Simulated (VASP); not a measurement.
# Interstitial B in a supercell of Ta2N, part 2 of 5

Aim: the formation energy and local structure of interstitial B in Ta2N. The start is a computed cell from the Materials Project.

VASP 6.6.1, plane waves and PAW; the level of theory is named at each step.

So far. Step 2 (Relaxing the host crystal): The run ended after 6 ionic steps, 0.004 eV below its first step, once forces and stress met EDIFFG = -0.02.

## 3. The perfect supercell

Level of this step: PBE; plane waves and PAW (Ta, N) (VASP).

System of this step: Ta2N. Symmetry: P-3m1, No. 164, trigonal system. The conventional cell has a = 3.113 Å, b = 3.113 Å, c = 4.832 Å, α = 90.00°, β = 90.00°, γ = 120.00°. Ta has 3 N at 2.18 Å nearest. Nearest to N lie 6 Ta at 2.18 Å. Farther neighbours and most contacts between anions are not listed.

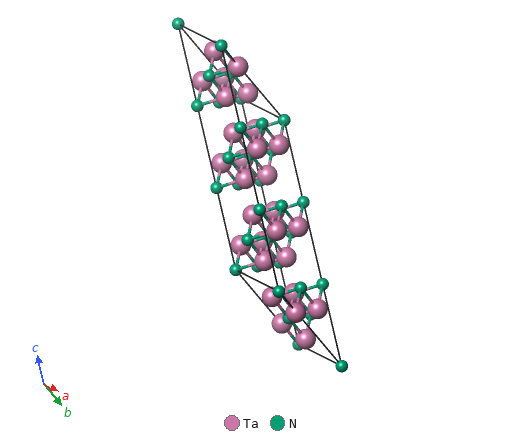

The cell of this step (tantalum pink, nitrogen teal). Bonds to atoms that aren't drawn are left out. Some periodic images of atoms are drawn too.

The same cell, mesh and cutoff without the defect give the energy to subtract and, in a gapped host, the band edges to count from, so that most errors cancel.

INCAR

```
SYSTEM = Ta2N
PREC = Normal
ENCUT = 400
EDIFF = 1E-05
NELM = 120
ISMEAR = 1
SIGMA = 0.2
LREAL = Auto
ALGO = Fast
GGA = PE
NBANDS = 116
LASPH = .TRUE.
LORBIT = 11
LWAVE = .FALSE.
LCHARG = .FALSE.
KPAR = 4
```

POSCAR

```
Ta2N
1.0
   -4.6697912147      2.6961052148      4.8321677072
    4.6697912147     -2.6961052148      4.8321677072
    4.6697912145      8.0883156444    -14.4965031216
Ta N
24 12
Direct
    0.4606602859      0.2939936192      0.1666666667
    0.9606602859      0.7939936192      0.1666666667
    0.9606602859      0.2939936192      0.3333333333
    0.4606602859      0.7939936192      0.3333333333
    0.4606602859      0.2939936192      0.5000000000
    0.9606602859      0.7939936192      0.5000000000
    0.9606602859      0.2939936192      0.6666666667
    0.4606602859      0.7939936192      0.6666666667
    0.4606602859      0.2939936192      0.8333333333
    0.9606602859      0.7939936192      0.8333333333
    0.9606602859      0.2939936192      0.0000000000
    0.4606602859      0.7939936192      0.0000000000
    0.5393397141      0.7060063808      0.1666666667
    0.0393397141      0.2060063808      0.1666666667
    0.0393397141      0.7060063808      0.3333333333
    0.5393397141      0.2060063808      0.3333333333
    0.5393397141      0.7060063808      0.5000000000
    0.0393397141      0.2060063808      0.5000000000
    0.0393397141      0.7060063808      0.6666666667
    0.5393397141      0.2060063808      0.6666666667
    0.5393397141      0.7060063808      0.8333333333
    0.0393397141      0.2060063808      0.8333333333
    0.0393397141      0.7060063808      0.0000000000
    0.5393397141      0.2060063808      0.0000000000
    0.0000000000      0.0000000000      0.0000000000
    0.5000000000      0.5000000000      0.0000000000
    0.5000000000      0.0000000000      0.1666666667
    0.0000000000      0.5000000000      0.1666666667
    0.0000000000      0.0000000000      0.3333333333
    0.5000000000      0.5000000000      0.3333333333
    0.5000000000      0.0000000000      0.5000000000
    0.0000000000      0.5000000000      0.5000000000
    0.0000000000      0.0000000000      0.6666666667
    0.5000000000      0.5000000000      0.6666666667
    0.5000000000      0.0000000000      0.8333333333
    0.0000000000      0.5000000000      0.8333333333
```

KPOINTS

```
Automatic mesh
0
Gamma
5 5 5
0 0 0
```

Potentials, in the order of the species: Ta and N (PBE family, release 64).

Launch:

```console
$ mpirun -np 4 vasp_std
```

The program printed:

```text
[banner, memory and clock lines left out]
running    4 mpi-ranks, on    1 nodes
 distrk:  each k-point on    1 cores,    4 groups
 distr:  one band on    1 cores,    1 groups

 POSCAR found type information on POSCAR TaN
 POSCAR found :  2 types and      36 ions
 LDA part: xc-table for (Slater+PW92), standard interpolation
 POSCAR, INCAR and KPOINTS ok, starting setup
 FFT: planning ... GRIDC
 FFT: planning ... GRID_SOFT
 FFT: planning ... GRID
 WAVECAR not read
 entering main loop
       N       E                     dE             d eps       ncg     rms          rms(c)
DAV:   1     0.562280703643E+03    0.56228E+03   -0.69961E+04  9048   0.112E+03
DAV:   2    -0.369965240177E+03   -0.93225E+03   -0.90090E+03 11784   0.239E+02
DAV:   3    -0.451201916459E+03   -0.81237E+02   -0.78964E+02 11968   0.674E+01
DAV:   4    -0.454014234095E+03   -0.28123E+01   -0.27404E+01 12136   0.120E+01
DAV:   5    -0.454115323064E+03   -0.10109E+00   -0.99774E-01 12336   0.194E+00    0.935E+01
RMM:   6    -0.417451112057E+03    0.36664E+02   -0.17906E+02  9753   0.265E+01    0.454E+01
RMM:   7    -0.414114611497E+03    0.33365E+01   -0.23053E+01  9955   0.122E+01    0.162E+01
RMM:   8    -0.414002583908E+03    0.11203E+00   -0.73375E+00 10799   0.564E+00    0.210E+00
RMM:   9    -0.414114628010E+03   -0.11204E+00   -0.16276E+00 11445   0.254E+00    0.202E+00
RMM:  10    -0.414125341956E+03   -0.10714E-01   -0.34468E-01 12002   0.108E+00    0.454E-01
RMM:  11    -0.414129749362E+03   -0.44074E-02   -0.87118E-02 11115   0.631E-01    0.568E-01
RMM:  12    -0.414127942626E+03    0.18067E-02   -0.33030E-02 12043   0.363E-01    0.201E-01
RMM:  13    -0.414128898402E+03   -0.95578E-03   -0.10410E-02 12778   0.164E-01    0.174E-01
RMM:  14    -0.414128452964E+03    0.44544E-03   -0.38843E-03 11048   0.130E-01    0.482E-02
RMM:  15    -0.414128470886E+03   -0.17921E-04   -0.52936E-04 11894   0.551E-02    0.334E-02
RMM:  16    -0.414128473611E+03   -0.27250E-05   -0.12160E-04 10747   0.193E-02    0.348E-02
RMM:  17    -0.414128488734E+03   -0.15123E-04   -0.22880E-05  7528   0.952E-03    0.434E-02
RMM:  18    -0.414128449625E+03    0.39108E-04   -0.21528E-04 12041   0.265E-02    0.878E-03
RMM:  19    -0.414128452160E+03   -0.25346E-05   -0.20595E-05  6687   0.986E-03
   1 F= -.41412845E+03 E0= -.41412066E+03  d E =-.233746E-01
```

Elapsed: 11 min, on 4 MPI ranks of Intel Xeon Platinum 8259CL at 2.50GHz (Skylake/Cascade Lake), shared host; peak memory 3.9 GiB; 42 min of CPU time.

Parts of OUTCAR (step 3):

```text
  LATTYP: Found a face centered orthorhombic cell.
 ALAT       =     9.6643354144
 B/A-ratio  =     1.1158988587
 C/A-ratio  =     1.9327935194

 Subroutine GETGRP returns: Found  4 space group operations
 (whereof  4 operations were pure point group operations)

The static configuration has the point symmetry C_2h.

 Found     39 irreducible k-points:

   k-points           NKPTS =     39   k-points in BZ     NKDIM =     39   number of bands    NBANDS=    116

   dimension x,y,z NGX =    36 NGY =   36 NGZ =   84
   dimension x,y,z NGXF=    72 NGYF=   72 NGZF=  168

   ENCUT  =  400.0 eV  29.40 Ry    5.42 a.u.  11.81 11.81 28.12*2*pi/ulx,y,z

   NELECT =     180.0000    total number of electrons

 E-fermi :   7.7510

 k-point     1 :       0.0000    0.0000    0.0000
  band No.  band energies     occupation
    ...
     87       7.4925      2.06962
     88       7.5424      2.05809
     89       7.5425      2.05801
     90       7.5571      2.04330
     91       7.5573      2.04305
     92       7.9775     -0.06796
     93       7.9775     -0.06796
     94       7.9954     -0.07091
     95       7.9959     -0.07092
     96       8.0784     -0.04274
    ...

 k-point     2 :       0.2000    0.0000   -0.0000
  band No.  band energies     occupation
    ...
     87       7.3138      2.00837
     88       7.3952      2.03050
     89       7.3990      2.03202
     90       7.6005      1.95386
     91       7.6392      1.80155
     92       7.8610      0.20754
     93       7.8901      0.08360
     94       8.2030     -0.00632
     95       8.2419     -0.00283
     96       8.2633     -0.00175
    ...

  Total       -8.1170576     -8.2335028     -0.9439179     -0.1008445     -0.3464243      0.6000247
  in kB      -26.7203981    -27.1037219     -3.1072667     -0.3319682     -1.1403880      1.9752107
  external PRESSURE =     -18.9771289 kB  Pullay stress =       0.0000000 kB

  energy-cutoff  :      400.00
  volume of cell :      486.71
      direct lattice vectors                 reciprocal lattice vectors
    -4.669791215  2.696105215  4.832167707     0.000000000  0.185452703  0.103473230
     4.669791215 -2.696105215  4.832167707     0.160606752  0.092726352  0.103473230
     4.669791215  8.088315644-14.496503122     0.053535584  0.092726352  0.000000000

 POSITION                                       TOTAL-FORCE (eV/Angst)
 -----------------------------------------------------------------------------------
     -0.00000      1.79740      1.23053        -0.004274      0.002468      0.038636
     -0.00000      1.79740      6.06270        -0.004274      0.002468      0.038636
     -1.55660      4.49351      1.23053        -0.004274      0.002468      0.038636
      3.11319      1.79740      1.23053        -0.004274      0.002468      0.038636
      1.55660      4.49351     -3.60164        -0.004274      0.002468      0.038636
      1.55660      4.49351      1.23053        -0.004274      0.002468      0.038636
     -0.00000      7.18961     -3.60164        -0.004274      0.002468      0.038636
      4.66979      4.49351     -3.60164        -0.004274      0.002468      0.038636
      3.11319      7.18961     -8.43381        -0.004274      0.002468      0.038636
      3.11319      7.18961     -3.60164        -0.004274      0.002468      0.038636
     -3.11319      1.79740      6.06270        -0.004274      0.002468      0.038636
      1.55660     -0.89870      6.06270        -0.004274      0.002468      0.038636
      1.55660      0.89870      3.60164         0.004274     -0.002468     -0.038636
      1.55660      0.89870     -1.23053         0.004274     -0.002468     -0.038636
      4.66979      0.89870     -1.23053         0.004274     -0.002468     -0.038636
     -0.00000      3.59481     -1.23053         0.004274     -0.002468     -0.038636
      3.11319      3.59481     -1.23053         0.004274     -0.002468     -0.038636
      3.11319      3.59481     -6.06270         0.004274     -0.002468     -0.038636
      6.22639      3.59481     -6.06270         0.004274     -0.002468     -0.038636
      1.55660      6.29091     -6.06270         0.004274     -0.002468     -0.038636
      4.66979      6.29091     -6.06270         0.004274     -0.002468     -0.038636
      4.66979      6.29091    -10.89487         0.004274     -0.002468     -0.038636
      3.11319     -1.79740      3.60164         0.004274     -0.002468     -0.038636
     -1.55660      0.89870      3.60164         0.004274     -0.002468     -0.038636
      0.00000      0.00000      0.00000        -0.000000     -0.000000      0.000000
      0.00000      0.00000      4.83217        -0.000000     -0.000000      0.000000
     -1.55660      2.69611     -0.00000        -0.000000     -0.000000      0.000000
      3.11319      0.00000     -0.00000        -0.000000     -0.000000      0.000000
      1.55660      2.69611     -4.83217        -0.000000     -0.000000      0.000000
      1.55660      2.69611      0.00000        -0.000000     -0.000000      0.000000
     -0.00000      5.39221     -4.83217        -0.000000     -0.000000      0.000000
      4.66979      2.69611     -4.83217        -0.000000     -0.000000      0.000000
      3.11319      5.39221     -9.66434        -0.000000     -0.000000      0.000000
      3.11319      5.39221     -4.83217        -0.000000     -0.000000      0.000000
      1.55660      8.08832     -9.66434        -0.000000     -0.000000      0.000000
      6.22639      5.39221     -9.66434        -0.000000     -0.000000      0.000000
 -----------------------------------------------------------------------------------
    total drift:                                0.000000      0.000000     -0.000000

  FREE ENERGIE OF THE ION-ELECTRON SYSTEM (eV)
  ---------------------------------------------------
  free  energy   TOTEN  =      -414.1284521599 eV

  energy  without entropy=     -414.1050775703  energy(sigma->0) =     -414.12066063

 total charge
# of ion       s       p       d       tot
------------------------------------------
    1        0.609   0.861   3.407   4.877
    2        0.609   0.861   3.407   4.877
    3        0.609   0.861   3.407   4.877
    4        0.609   0.861   3.407   4.877
    5        0.609   0.861   3.407   4.877
    6        0.609   0.861   3.407   4.877
    7        0.609   0.861   3.407   4.877
    8        0.609   0.861   3.407   4.877
    9        0.609   0.861   3.407   4.877
   10        0.609   0.861   3.407   4.877
   11        0.609   0.861   3.407   4.877
   12        0.609   0.861   3.407   4.877
   13        0.609   0.861   3.407   4.877
   14        0.609   0.861   3.407   4.877
   15        0.609   0.861   3.407   4.877
   16        0.609   0.861   3.407   4.877
   17        0.609   0.861   3.407   4.877
   18        0.609   0.861   3.407   4.877
   19        0.609   0.861   3.407   4.877
   20        0.609   0.861   3.407   4.877
   21        0.609   0.861   3.407   4.877
   22        0.609   0.861   3.407   4.877
   23        0.609   0.861   3.407   4.877
   24        0.609   0.861   3.407   4.877
   25        1.259   2.454   0.000   3.712
   26        1.259   2.454   0.000   3.712
   27        1.259   2.454   0.000   3.712
   28        1.259   2.454   0.000   3.712
   29        1.259   2.454   0.000   3.712
   30        1.259   2.454   0.000   3.712
   31        1.259   2.454   0.000   3.712
   32        1.259   2.454   0.000   3.712
   33        1.259   2.454   0.000   3.712
   34        1.259   2.454   0.000   3.712
   35        1.259   2.454   0.000   3.712
   36        1.259   2.454   0.000   3.712
--------------------------------------------------
tot         29.726  50.103  81.765 161.595

[... 7 further parts left out ...]
```

This step gave:

```
electronic cycles       : 19
electrons               : 180
free energy (TOTEN)     : -414.1285 eV
energy at zero smearing : -414.1207 eV
Fermi energy            : 7.751 eV
```

At this cutoff and mesh the cell shows a pressure of -1.9 GPa, where the relaxation had removed it: an error of the smaller basis, which host and defect cells share.

The host is treated as a metal, as its relaxation found a gap under 0.3 eV or none, and only the neutral defect is run.

(Part 2 of 5 ends here.)

[Lines on the potential files, build, host, timing and source positions are cut from VASP's logs without a mark.]

[Logs are printed without paths, hosts, clocks, repeated set-up lines and the standing remarks that a program may print on its own settings, such as how far it seeks lower states.]

[Hosts, paths, dates, database ids (printed as entryN), source tags and the programs' standing remarks are cut or masked in the printed files.]

[Runs that stopped without an error message from VASP are left out.]

[In band tables of VASP the shares of atoms and orbitals are scaled to a sum of 1 inside the atoms' spheres.]
